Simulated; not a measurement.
# Majority and minority states of Sr₂CoBr₂O₂

Sr₂CoBr₂O₂ (space group I4/mmm, No. 139), a = 4.103 Å and c = 17.359 Å. Calculated with the LDA+U functional (a plane-wave cutoff of 420 eV and 10 × 10 × 10 k-points); the density of states was taken on 14 × 14 × 14 k-points. An effective U acts on Co d (3.3 eV). Moments: Co 2.5 μB, on a single atom of the cell; whether another order lies lower isn't shown here.

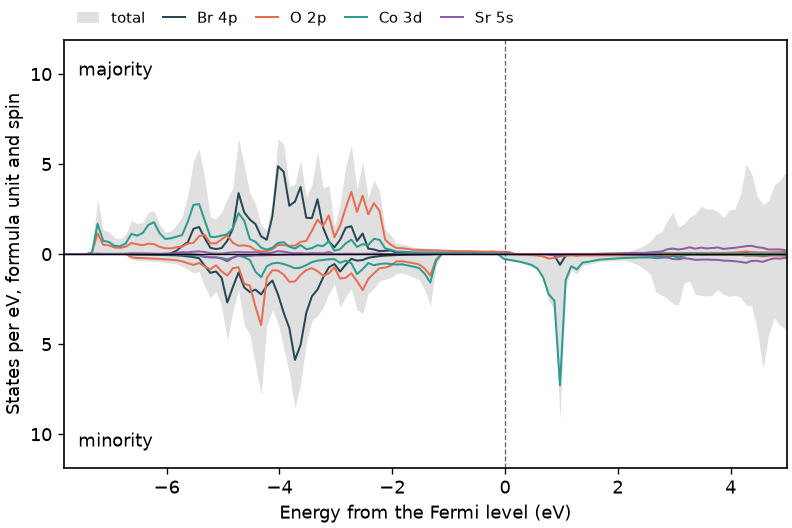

The net spin moment, the surplus of filled majority states, is 2.97 μB per formula unit. At the Fermi level the two spins have 0.17 (majority) and 0.29 (minority) states per eV and formula unit. Minority states prevail there. Averaged over filled and empty states, the Co 3d states of the two spins are centred at −5.1 and −1.0 eV, an exchange splitting of 4.1 eV, to which U adds. A measurement may find a gap here, which a calculation loses easily through its functional, its magnetic order or a cell that keeps atoms alike.

The run says nothing on whether this crystal structure is the stable one.

Run time: 4.2 min on 4 threads of Intel Xeon Platinum 8488C (Sapphire Rapids), shared host (SCF, fields at the nuclei and DOS, LDA+U, spin-polarised, Sr2CoBr2O2, 7 atoms, k-mesh 10×10×10, cutoff 420 eV, dense mesh 14×14×14).
